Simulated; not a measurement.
# ReAs3Os2: one candidate of a structure search, part 2 of 4

Where does this trial cell of ReAs3Os2 go when cell and atoms are let free?

DFT PBE, scalar-relativistic, plane waves, PAW. The steps go on from the part before.

## 3. Rough relaxation on the coarse mesh

Contents of input.yaml:

```yaml
crystal:
  lattice:
    - [6.07720868, 0.0, 0.0]
    - [-3.03860434, 5.2630171, 0.0]
    - [0.0, 0.0, 3.5707135]
  atoms:
    - { symbol: Re, position: [0.0, 0.0, 0.0] }
    - { symbol: As, position: [0.5, 0.0, 0.5] }
    - { symbol: As, position: [0.5, 0.5, 0.5] }
    - { symbol: As, position: [0.0, 0.5, 0.5] }
    - { symbol: Os, position: [0.33333333, 0.66666667, 0.0] }
    - { symbol: Os, position: [0.66666667, 0.33333333, 0.0] }
basis:
  ecutwfc: 420
kpoints:
  mp_grid: { grid: [3, 3, 6] }
hamiltonian:
  xc: pbe
scf:
  occupations: { method: gaussian, width: 0.1 }
  lower_state_search: "off"
output:
  forces: true
  stress: true
  eigenvalues: true
relax:
  adjacent_minimum: "off"
  f_tol: 0.04
  max_steps: 70
  cell: { stress_tol: 0.4 }
```

Command:

```
> dft run input.yaml --threads 1 --pin off --max-ram 2560MiB --backend cpu --events-out ev --progress --plain --runs-dir out
```

The program printed:

```text
Warning: RAYON_NUM_THREADS=1 ignored (pool sized by the plan → 1); use --threads N
Engine: dft, aarch64-unknown-linux-gnu
Pseudopotentials: kind: paw
Pseudopotential: Re, paw, valence charge 15, recommended cutoff 420 eV (normal), Re.paw
Pseudopotential: As, paw, valence charge 15, recommended cutoff 420 eV (normal), As.paw
Pseudopotential: Os, paw, valence charge 16, recommended cutoff 420 eV (normal), Os.paw
Functional definition: PBE
  parameter kappa = 0.804
  parameter beta = 0.06672455060314922
  exchange = pbe_x(kappa = kappa, mu = beta*pi^2/3)
  correlation = pbe_c(beta = beta)
Crystal: 6 atoms, lattice volume = 114.207 Å³
Basis set: ecut = 420 eV, 2225 PW (Γ), exchange–correlation on 90×90×48 points (8 copies of the dense FFT grid, shifted against one another)
Bands: 56, of which v1, the nominal top of the filled ones, is band 46 counted from 1 (45 counted from 0)
Symmetry: 24 space group operations
Space group: P6/mmm (ITA 191), of the structure as read, at distance tolerance 4.9e-5 Å
k-points: 12 of 54
Non-local potential: Re, projectors of the file, l = 0: 3, l = 1: 2, l = 2: 2, l = 3: 1
Non-local potential: As, projectors of the file, l = 0: 2, l = 1: 2, l = 2: 3, l = 3: 1
Non-local potential: Os, projectors of the file, l = 0: 3, l = 1: 2, l = 2: 2, l = 3: 1
PAW form: soft (Blöchl's): semilocal exchange-correlation on the pseudo side does not see the compensation charge
PAW one-centre angular grid: Re, 590 points (default); XC on 64 Gauss nodes
PAW one-centre angular grid: As, 590 points (default); XC on 64 Gauss nodes
PAW one-centre angular grid: Os, 590 points (default); XC on 64 Gauss nodes
Initial density: superposition of atomic densities (neutral atoms: chi_scale 0, normalization atom), corrected by the library's trained network
Initial wavefunctions: pseudopotential atomic-orbital guess
Functional: x = pbe(κ = 0.804, μ = 0.2195149727645171), c = pbe(β = 0.06672455060314922)
SCF iter   1: F=—  HF=-48196.406350 eV  |F-HF|=—  |Δ(HF+E_count)|=         —  Δρ=1.04e-2  dr2=2.56e-1  ethr=1.77e-3  ⟨swp⟩=5.5  Hψ=2278  notcnv=0  defer=1
preconditioner: auto → Kerker (q_TF=auto, 2.632 Å⁻¹)  [metal: Δε(μ)=0.027 eV  Ē_g=6.472 eV  σ=0.100 eV  W_gap=0.15  n_scr=32 (ndim 8)  ℏωp=21.4 eV  f_vac=0.000  D(μ)=9.89/eV (n_scr^D=112)]
SCF iter   2: F=—  HF=-48196.399577 eV  |F-HF|=—  |Δ(HF+E_count)|=   6.77e-3  Δρ=5.55e-3  dr2=7.42e-2  ethr=2.78e-4  ⟨swp⟩=1.0  Hψ=780  notcnv=0  defer=2
SCF iter   3: F=—  HF=-48196.396037 eV  |F-HF|=—  |Δ(HF+E_count)|=   3.54e-3  Δρ=6.90e-4  dr2=5.60e-4  ethr=8.07e-5  ⟨swp⟩=1.2  Hψ=652  notcnv=0  defer=2
SCF iter   4: F=—  HF=-48196.396038 eV  |F-HF|=—  |Δ(HF+E_count)|=   5.83e-7  Δρ=2.61e-4  dr2=1.09e-4  ethr=6.09e-7  ⟨swp⟩=2.2  Hψ=983  notcnv=0  defer=2
SCF iter   5: F=—  HF=-48196.396020 eV  |F-HF|=—  |Δ(HF+E_count)|=   1.76e-5  Δρ=1.11e-4  dr2=2.84e-5  ethr=1.19e-7  ⟨swp⟩=2.0  Hψ=1029  notcnv=0  defer=2
SCF iter   6: F=—  HF=-48196.396036 eV  |F-HF|=—  |Δ(HF+E_count)|=   1.52e-5  Δρ=5.79e-5  dr2=3.59e-6  ethr=3.08e-8  ⟨swp⟩=2.0  Hψ=905  notcnv=0  defer=2
SCF iter   7: F=—  HF=-48196.396036 eV  |F-HF|=—  |Δ(HF+E_count)|=   2.68e-7  Δρ=1.50e-5  dr2=7.29e-7  ethr=3.90e-9  ⟨swp⟩=2.1  Hψ=792  notcnv=0  defer=2
SCF iter   8: F=-48196.396036 eV  HF=-48196.396036 eV  |F-HF|=8.31e-9  |Δ(HF+E_count)|=   2.04e-8  Δρ=4.25e-6  dr2=2.13e-8  ethr=1.09e-10  ⟨swp⟩=7.2  Hψ=2685  notcnv=0
SCF 1 converged in 8 iterations: F = -48196.396036 eV  dr2 = 2.13e-8
relax step   1: F+E_penalty+E_count = -48196.39603579 eV  Δ(F+E_penalty+E_count) = +0.000e0 eV  max|allowed force component| = 1.110e-16 eV/Å  Δτ_max = 0.0000 Å  P = -6.616 GPa  Ω = 114.207 Å³  (8 SCF iters, dr2 threshold 1.00e-7 eV, accepted)
Crystal: 6 atoms, lattice volume = 105.996 Å³
Basis set: ecut = 420 eV, 2089 PW (Γ), exchange–correlation on 90×90×48 points (8 copies of the dense FFT grid, shifted against one another)
Initial density: handed on by an earlier stage of this run
Initial wavefunctions: those handed on with the density
iter 1 solved again at ethr=3.45e-4 eV; its pass at ethr=3.10e-3 eV (dr2=3.17e-1 eV) is discarded
SCF iter   1: F=—  HF=-48197.082574 eV  |F-HF|=—  |Δ(HF+E_count)|=         —  Δρ=1.13e-2  dr2=3.22e-1  ethr=3.45e-4  ⟨swp⟩=1.0  Hψ=3187  notcnv=0
preconditioner: auto → Kerker (q_TF=auto, 2.665 Å⁻¹)  [metal: Δε(μ)=0.048 eV  Ē_g=6.910 eV  σ=0.100 eV  W_gap=0.25  n_scr=32 (ndim 8)  ℏωp=22.2 eV  f_vac=0.000  D(μ)=9.41/eV (n_scr^D=112)]
SCF iter   2: F=—  HF=-48197.070249 eV  |F-HF|=—  |Δ(HF+E_count)|=   1.23e-2  Δρ=6.02e-3  dr2=9.35e-2  ethr=3.45e-4  ⟨swp⟩=1.0  Hψ=672  notcnv=0
SCF iter   3: F=—  HF=-48197.064538 eV  |F-HF|=—  |Δ(HF+E_count)|=   5.71e-3  Δρ=7.71e-4  dr2=1.10e-3  ethr=1.02e-4  ⟨swp⟩=1.0  Hψ=672  notcnv=0
SCF iter   4: F=—  HF=-48197.064439 eV  |F-HF|=—  |Δ(HF+E_count)|=   9.90e-5  Δρ=3.04e-4  dr2=1.51e-4  ethr=1.20e-6  ⟨swp⟩=2.0  Hψ=1108  notcnv=0
SCF iter   5: F=—  HF=-48197.064255 eV  |F-HF|=—  |Δ(HF+E_count)|=   1.84e-4  Δρ=1.64e-4  dr2=3.96e-5  ethr=1.64e-7  ⟨swp⟩=2.0  Hψ=1077  notcnv=0
SCF iter   6: F=—  HF=-48197.064249 eV  |F-HF|=—  |Δ(HF+E_count)|=   6.09e-6  Δρ=4.06e-5  dr2=4.63e-6  ethr=4.30e-8  ⟨swp⟩=2.0  Hψ=1074  notcnv=0
SCF iter   7: F=-48197.064248 eV  HF=-48197.064248 eV  |F-HF|=1.06e-7  |Δ(HF+E_count)|=   9.60e-7  Δρ=1.33e-5  dr2=2.13e-7  ethr=6.52e-10  ⟨swp⟩=5.3  Hψ=2794  notcnv=0
SCF 2 converged in 7 iterations: F = -48197.064248 eV  dr2 = 2.13e-7
relax step   2: F+E_penalty+E_count = -48197.06424782 eV  Δ(F+E_penalty+E_count) = -6.682e-1 eV  max|allowed force component| = 1.388e-17 eV/Å  Δτ_max = 0.0000 Å  P = -0.423 GPa  Ω = 105.996 Å³  energy of the carried Pulay correction = +2.324e-3 eV  (7 SCF iters, dr2 threshold 6.00e-7 eV, accepted)
Crystal: 6 atoms, lattice volume = 101.144 Å³
Basis set: ecut = 420 eV, 1999 PW (Γ), exchange–correlation on 90×90×48 points (8 copies of the dense FFT grid, shifted against one another)
iter 1 solved again at ethr=7.68e-4 eV; its pass at ethr=3.10e-3 eV (dr2=7.07e-1 eV) is discarded
SCF iter   1: F=—  HF=-48197.674538 eV  |F-HF|=—  |Δ(HF+E_count)|=         —  Δρ=1.67e-2  dr2=7.15e-1  ethr=7.68e-4  ⟨swp⟩=1.1  Hψ=3474  notcnv=0
preconditioner: auto → Kerker (q_TF=auto, 2.686 Å⁻¹)  [metal: Δε(μ)=0.041 eV  Ē_g=7.187 eV  σ=0.100 eV  W_gap=0.22  n_scr=32 (ndim 8)  ℏωp=22.8 eV  f_vac=0.000  D(μ)=6.57/eV (n_scr^D=58)]
SCF iter   2: F=—  HF=-48197.639026 eV  |F-HF|=—  |Δ(HF+E_count)|=   3.55e-2  Δρ=9.16e-3  dr2=2.21e-1  ethr=7.68e-4  ⟨swp⟩=1.0  Hψ=672  notcnv=0
SCF iter   3: F=—  HF=-48197.621275 eV  |F-HF|=—  |Δ(HF+E_count)|=   1.78e-2  Δρ=1.25e-3  dr2=1.77e-3  ethr=2.40e-4  ⟨swp⟩=1.1  Hψ=673  notcnv=0
SCF iter   4: F=—  HF=-48197.621018 eV  |F-HF|=—  |Δ(HF+E_count)|=   2.57e-4  Δρ=4.28e-4  dr2=1.88e-4  ethr=1.92e-6  ⟨swp⟩=2.0  Hψ=1217  notcnv=0
SCF iter   5: F=—  HF=-48197.620623 eV  |F-HF|=—  |Δ(HF+E_count)|=   3.95e-4  Δρ=2.24e-4  dr2=5.17e-5  ethr=2.04e-7  ⟨swp⟩=2.0  Hψ=1090  notcnv=0
SCF iter   6: F=—  HF=-48197.620652 eV  |F-HF|=—  |Δ(HF+E_count)|=   2.91e-5  Δρ=8.07e-5  dr2=1.69e-5  ethr=5.62e-8  ⟨swp⟩=2.0  Hψ=1068  notcnv=0
SCF iter   7: F=—  HF=-48197.620650 eV  |F-HF|=—  |Δ(HF+E_count)|=   1.57e-6  Δρ=1.98e-5  dr2=1.30e-6  ethr=1.83e-8  ⟨swp⟩=1.0  Hψ=672  notcnv=0
SCF iter   8: F=-48197.620650 eV  HF=-48197.620650 eV  |F-HF|=2.47e-8  |Δ(HF+E_count)|=   2.90e-7  Δρ=4.29e-6  dr2=3.40e-8  ethr=6.52e-10  ⟨swp⟩=4.7  Hψ=2509  notcnv=0
SCF 3 converged in 8 iterations: F = -48197.620650 eV  dr2 = 3.40e-8
relax step   3: F+E_penalty+E_count = -48197.62064988 eV  Δ(F+E_penalty+E_count) = -5.564e-1 eV  max|allowed force component| = 1.241e-16 eV/Å  Δτ_max = 0.0000 Å  P = +2.841 GPa  Ω = 101.144 Å³  energy of the carried Pulay correction = +3.696e-3 eV  (8 SCF iters, dr2 threshold 6.00e-7 eV, accepted)
[... from here on, the SCF cycles and remarks between the steps are left out ...]
relax step   4: F+E_penalty+E_count = -48197.89072886 eV  Δ(F+E_penalty+E_count) = -2.701e-1 eV  max|allowed force component| = 2.776e-17 eV/Å  Δτ_max = 0.0000 Å  P = +2.660 GPa  Ω = 99.547 Å³  energy of the carried Pulay correction = +4.074e-3 eV  (7 SCF iters, dr2 threshold 6.00e-7 eV, accepted)
relax step   5: F+E_penalty+E_count = -48197.91701741 eV  Δ(F+E_penalty+E_count) = -2.629e-2 eV  max|allowed force component| = 1.696e-17 eV/Å  Δτ_max = 0.0000 Å  P = -2.651 GPa  Ω = 102.175 Å³  energy of the carried Pulay correction = +3.123e-3 eV  (7 SCF iters, dr2 threshold 6.00e-7 eV, accepted)
relax step   6: F+E_penalty+E_count = -48197.92966487 eV  Δ(F+E_penalty+E_count) = -1.265e-2 eV  max|allowed force component| = 1.372e-16 eV/Å  Δτ_max = 0.0000 Å  P = +0.569 GPa  Ω = 100.211 Å³  energy of the carried Pulay correction = +3.758e-3 eV  (6 SCF iters, dr2 threshold 6.00e-7 eV, accepted)
relax step   7: F+E_penalty+E_count = -48197.93097813 eV  Δ(F+E_penalty+E_count) = -1.313e-3 eV  max|allowed force component| = 3.469e-17 eV/Å  Δτ_max = 0.0000 Å  P = -0.073 GPa  Ω = 100.591 Å³  energy of the carried Pulay correction = +3.641e-3 eV  (6 SCF iters, dr2 threshold 6.00e-7 eV, accepted)
relax step   8: F+E_penalty+E_count = -48197.94578675 eV  Δ(F+E_penalty+E_count) = -1.481e-2 eV  max|allowed force component| = 4.009e-17 eV/Å  Δτ_max = 0.0000 Å  P = +0.256 GPa  Ω = 100.591 Å³  stress off target by 6.05e-1 GPa  SCF on the basis re-selected at this cell (its energy is not comparable with the rows above)  (6 SCF iters)
relax step   9: F+E_penalty+E_count = -48197.94726135 eV  Δ(F+E_penalty+E_count) = -1.475e-3 eV  max|allowed force component| = 7.401e-17 eV/Å  Δτ_max = 0.0000 Å  P = +0.392 GPa  Ω = 100.529 Å³  energy of the carried Pulay correction = +1.903e-5 eV  (6 SCF iters, dr2 threshold 6.00e-7 eV, accepted)
relax step  10: F+E_penalty+E_count = -48197.95003391 eV  Δ(F+E_penalty+E_count) = -2.773e-3 eV  max|allowed force component| = 3.701e-17 eV/Å  Δτ_max = 0.0000 Å  P = +0.519 GPa  Ω = 100.491 Å³  energy of the carried Pulay correction = +2.946e-5 eV  (6 SCF iters, dr2 threshold 6.00e-7 eV, accepted)
relax step  11: F+E_penalty+E_count = -48197.96369190 eV  Δ(F+E_penalty+E_count) = -1.366e-2 eV  max|allowed force component| = 1.103e-16 eV/Å  Δτ_max = 0.0000 Å  P = +0.418 GPa  Ω = 100.601 Å³  energy of the carried Pulay correction = -1.569e-5 eV  (7 SCF iters, dr2 threshold 6.00e-7 eV, accepted)
relax step  12: F+E_penalty+E_count = -48197.98689742 eV  Δ(F+E_penalty+E_count) = -2.321e-2 eV  max|allowed force component| = 3.469e-17 eV/Å  Δτ_max = 0.0000 Å  P = -0.131 GPa  Ω = 100.837 Å³  energy of the carried Pulay correction = -1.131e-4 eV  (6 SCF iters, dr2 threshold 6.00e-7 eV, accepted)
iter 1 solved again at ethr=1.46e-7 eV; its pass at ethr=3.10e-3 eV (dr2=1.34e-4 eV) is discarded
SCF iter   1: F=—  HF=-48197.986820 eV  |F-HF|=—  |Δ(HF+E_count)|=         —  Δρ=2.46e-4  dr2=2.85e-6  ethr=1.46e-7  ⟨swp⟩=3.1  Hψ=3773  notcnv=0
preconditioner: auto → Kerker (q_TF=auto, 2.687 Å⁻¹)  [metal: Δε(μ)=0.057 eV  Ē_g=7.065 eV  σ=0.100 eV  W_gap=0.30  n_scr=26 (ndim 8)  ℏωp=22.8 eV  f_vac=0.000  D(μ)=7.68/eV (n_scr^D=82)]
SCF iter   2: F=—  HF=-48197.986891 eV  |F-HF|=—  |Δ(HF+E_count)|=   7.10e-5  Δρ=1.26e-4  dr2=8.43e-7  ethr=3.10e-9  ⟨swp⟩=1.9  Hψ=783  notcnv=0
SCF iter   3: F=—  HF=-48197.986919 eV  |F-HF|=—  |Δ(HF+E_count)|=   2.81e-5  Δρ=6.62e-6  dr2=5.59e-8  ethr=9.16e-10  ⟨swp⟩=2.8  Hψ=1156  notcnv=0
SCF iter   4: F=—  HF=-48197.986919 eV  |F-HF|=—  |Δ(HF+E_count)|=   6.21e-9  Δρ=4.26e-6  dr2=2.16e-8  ethr=6.07e-11  ⟨swp⟩=2.0  Hψ=874  notcnv=0
iter 5 did not close the SCF: its close was put off for the readings that it lacked (scf_convergence_deferred on its scf_iter line)
SCF iter   5: F=-48197.986919 eV  HF=-48197.986919 eV  |F-HF|=1.09e-10  |Δ(HF+E_count)|=   1.14e-8  Δρ=1.03e-6  dr2=1.34e-9  ethr=2.34e-11  ⟨swp⟩=2.0  Hψ=817  notcnv=0
SCF iter   6: F=-48197.986919 eV  HF=-48197.986919 eV  |F-HF|=7.28e-12  |Δ(HF+E_count)|=  3.49e-10  Δρ=2.49e-7  dr2=6.04e-11  ethr=1.45e-12  ⟨swp⟩=2.1  Hψ=2032  notcnv=0
SCF 13 converged in 6 iterations: F = -48197.986919 eV  dr2 = 6.04e-11
relax step  13: F+E_penalty+E_count = -48197.98691881 eV  Δ(F+E_penalty+E_count) = -2.139e-5 eV  max|allowed force component| = 3.161e-17 eV/Å  Δτ_max = 0.0000 Å  P = -0.127 GPa  Ω = 100.837 Å³  stress off target by 1.61e-1 GPa  SCF on the basis re-selected at this cell (its energy is not comparable with the rows above)  (6 SCF iters)
basis re-selected at this cell: Δ(F+E_penalty+E_count) = -2.139e-5 eV, ΔP = +0.004 GPa vs the last step (what re-selecting the basis moved, of the pressure what is left beyond the Pulay correction that the steps carried, after the strain that the cell walked since its last selection, with what the two solves' SCF thresholds leave and, on support functions, any second-order correction that the steps lacked; it is no measure of the basis error at this ecutwfc). This SCF's stress stands 1.61e-1 GPa from its target on what of the cell is left free (relax.cell.stress_tol is 4.00e-1 GPa) and its largest allowed force component is 3.16e-17 eV/Å (relax.f_tol is 4.00e-2 eV/Å): within both
SCF converged after 6 iterations
Free energy (F): -48197.986919 eV
Harris-Foulkes:  -48197.986919 eV  (|F-HF|=7.28e-12)
Internal energy: -48197.948509 eV  (E = F + TS)
E sigma→0 (E₀):  -48197.967714 eV
Entropy (-TS):   -0.038410 eV (-6.402 meV/atom)
Fermi energy:    17.915867 eV
--- Per-component energies (eV) ---
  E_band       = -928.759641
  E_kinetic    = 1975.928026
  E_local      = -7500.260562  (includes V_loc(G=0)·N_el)
  E_nonlocal   = -1960.650192
  E_hartree    = 3765.610620
  E_xc         = -1172.596287
  E_vxc        = -1106.892445  (∫ρ·V_xc dr)
  E_paw        = -32189.809792  (= ΣΔE_a)
  E_vpaw       = 131.894658  (= ΣTr[D̂ρ^β])
  E_aug_tail   = -0.000173  (compensation charges beyond the density's cutoff)
  E_ewald      = -11116.170148
  E_smearing   = -0.038410  (= −TS)
  E_closure    = -0.000000  (closes the sum)
  Σ components = -48197.986919   (vs F -48197.986919, Δ=0.00e0)
--- Forces (eV/Å), atoms counted from 1 ---
  atom   1  Re     0.00000000    -0.00000000     0.00000000
  atom   2  As     0.00000000     0.00000000     0.00000000
  atom   3  As     0.00000000    -0.00000000     0.00000000
  atom   4  As     0.00000000     0.00000000     0.00000000
  atom   5  Os     0.00000000    -0.00000000     0.00000000
  atom   6  Os     0.00000000     0.00000000     0.00000000
  max |Σ_I F_I| component: 4.63e-18 eV/Å
--- Stress (GPa, compression-positive) ---
       -0.110344       0.000000       0.000000
        0.000000      -0.110344       0.000000
        0.000000       0.000000      -0.161355
  P = ⅓ Tr σ = -0.1273 GPa (-1.273 kbar)
--- Band table (eV; the first three rows and the last of 12) ---
  k-point 0: bands = ["-68.0672", "-68.0546", "-62.0062", "-27.6010", "-27.5917", "-27.5917", "-27.5712", "-27.4516", "-27.4516", "-23.8944", "-23.8944", "-23.7644", "-18.8241", "-18.8118", "-18.8118", "-18.7141", "-18.7097", "-18.7097", "-18.6951", "-18.6913", "-18.6913", "-18.6567", "-18.6546", "-18.6546", "-18.6530", "-18.6267", "-18.6267", "2.0698", "8.0503", "8.0503", "8.4051", "11.9769", "12.3339", "12.3339", "12.8182", "12.8182", "12.8500", "15.3986", "15.3986", "15.9643", "15.9714", "15.9714", "16.6800", "16.6800", "16.8771", "16.8771", "18.1774", "18.1774", "19.1082", "19.1581", "21.2046", "22.3921", "22.8228", "23.4255", "23.4255", "24.2619"]
  k-point 1: bands = ["-68.0672", "-68.0546", "-62.0062", "-27.6028", "-27.5914", "-27.5914", "-27.5711", "-27.4517", "-27.4517", "-23.8944", "-23.8944", "-23.7650", "-18.8237", "-18.8118", "-18.8118", "-18.7172", "-18.7098", "-18.7098", "-18.6942", "-18.6909", "-18.6909", "-18.6568", "-18.6543", "-18.6543", "-18.6530", "-18.6271", "-18.6271", "2.2420", "7.9349", "7.9349", "8.6710", "10.8444", "12.2094", "12.2094", "13.0465", "13.0465", "13.3197", "15.2654", "15.2654", "16.0664", "16.0664", "16.3225", "16.9610", "16.9610", "17.1805", "17.1805", "18.0742", "18.0742", "18.0918", "19.9099", "21.3030", "21.3811", "22.4953", "22.4953", "22.8966", "23.8986"]
  k-point 2: bands = ["-68.0672", "-68.0546", "-62.0061", "-27.6065", "-27.5907", "-27.5907", "-27.5707", "-27.4520", "-27.4520", "-23.8943", "-23.8943", "-23.7663", "-18.8230", "-18.8118", "-18.8118", "-18.7235", "-18.7100", "-18.7100", "-18.6922", "-18.6900", "-18.6900", "-18.6568", "-18.6539", "-18.6539", "-18.6530", "-18.6280", "-18.6280", "2.6398", "7.7282", "7.7282", "9.3276", "9.3906", "11.9807", "11.9807", "13.4646", "13.4646", "13.6808", "15.1783", "15.1783", "16.0833", "16.2593", "16.2593", "17.1457", "17.3031", "17.3031", "17.6835", "17.6835", "18.2651", "18.2651", "20.1026", "20.9613", "20.9912", "20.9912", "21.8869", "23.0560", "23.2997"]
  k-point 11: bands = ["-68.0609", "-68.0609", "-62.0062", "-27.6049", "-27.5894", "-27.5894", "-27.5221", "-27.5221", "-27.4343", "-23.8954", "-23.8954", "-23.7671", "-18.7951", "-18.7679", "-18.7679", "-18.7261", "-18.7261", "-18.7123", "-18.6972", "-18.6972", "-18.6803", "-18.6663", "-18.6663", "-18.6652", "-18.6652", "-18.6631", "-18.6427", "4.3693", "4.3693", "6.8507", "10.8158", "10.8158", "12.6665", "12.6665", "13.1849", "13.7218", "14.4897", "14.4897", "14.8962", "15.5815", "16.1224", "16.1224", "17.3815", "17.3815", "17.4321", "17.8407", "18.1582", "18.5109", "18.5109", "18.6815", "18.6815", "20.1150", "20.1150", "21.9735", "22.7132", "24.3447"]
--- Relaxed structure (11 steps of the walk, 11 accepted, 2 SCFs on fresh bases) ---
  F+E_penalty+E_count = -48197.98691881 eV   max|allowed force component| = 3.161e-17 eV/Å   (the final SCF, on the basis selected at the relaxed cell)
  cell:  # Å, volume = 100.8375 Å³
    - [5.176442346147474, 0.0, 0.0]
    - [-2.588221173073737, 4.4829305729892335, 0.0]
    - [0.0, 0.0, 4.345387460973394]
  atoms:
    - { symbol: Re, position: [2.780196563885288e-35, 6.391182247181705e-35, 0.0] }
    - { symbol: As, position: [0.5, 7.534733742701295e-35, 0.5] }
    - { symbol: As, position: [0.5, 0.5, 0.5] }
    - { symbol: As, position: [0.0, 0.5, 0.5] }
    - { symbol: Os, position: [0.33333333333333326, 0.6666666666666665, 0.0] }
    - { symbol: Os, position: [0.6666666666666665, 0.33333333333333326, 0.0] }
```

It took 65 s on 1 thread of Arm Neoverse V1, shared host; peak memory 0.42 GiB.

The steps of the relaxation:

| step | energy from step 1 (eV/cell) | largest force component (eV/Å) | pressure (GPa) | volume (Å³) |
| --- | --- | --- | --- | --- |
| 1 | 0.0000 | 0.0000 | -6.62 | 114.21 |
| 2 | -0.6682 | 0.0000 | -0.42 | 106.00 |
| 3 | -1.2246 | 0.0000 | 2.84 | 101.14 |
| 4 | -1.4947 | 0.0000 | 2.66 | 99.55 |
| 5 | -1.5210 | 0.0000 | -2.65 | 102.17 |
| 6 | -1.5336 | 0.0000 | 0.57 | 100.21 |
| 7 | -1.5349 | 0.0000 | -0.07 | 100.59 |
| 8 | -1.5498 | 0.0000 | 0.26 | 100.59 |
| 9 | -1.5512 | 0.0000 | 0.39 | 100.53 |
| 10 | -1.5540 | 0.0000 | 0.52 | 100.49 |
| 11 | -1.5677 | 0.0000 | 0.42 | 100.60 |
| 12 | -1.5909 | 0.0000 | -0.13 | 100.84 |
| 13 | -1.5909 | 0.0000 | -0.13 | 100.84 |

Step 1 is the start. Steps 8, 13 each repeat the geometry before them on a plane-wave basis chosen anew, so the energy can jump there without any move.

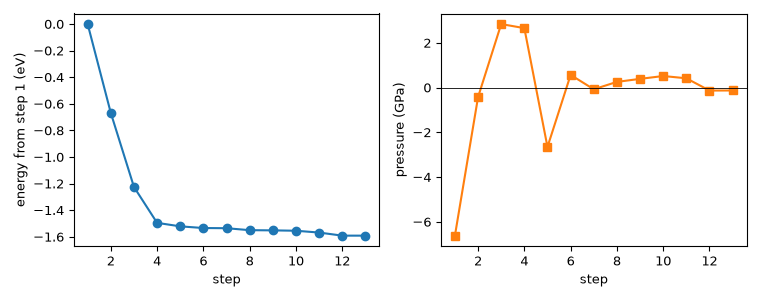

Energy and pressure along the relaxation.

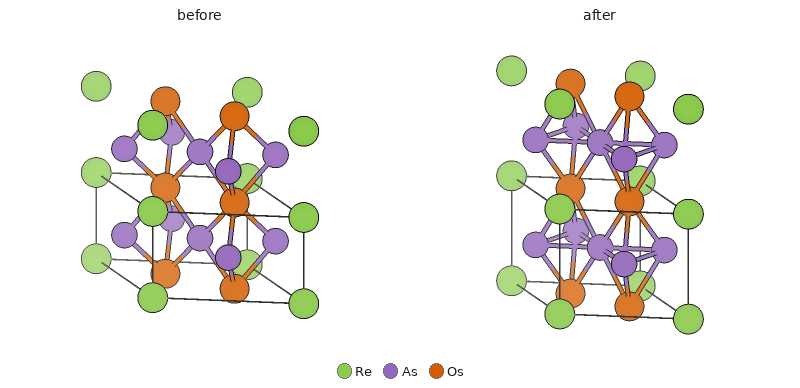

Before and after, at one scale.

|  | before | after | change |
| --- | --- | --- | --- |
| a (Å) | 6.077 | 5.176 | -14.8 % |
| b (Å) | 6.077 | 5.176 | -14.8 % |
| c (Å) | 3.571 | 4.345 | +21.7 % |
| volume (Å³/atom) | 19.03 | 16.81 | -11.7 % |
| shortest distance (Å) | 2.503 | 2.588 | +3.4 % |
| space group (0.01 Å) | P6/mmm | P6/mmm | same |

Forces and stress were held to the start's 24 operations: a distortion of lower symmetry was not tested.

(Part 2 of 4 ends here.)
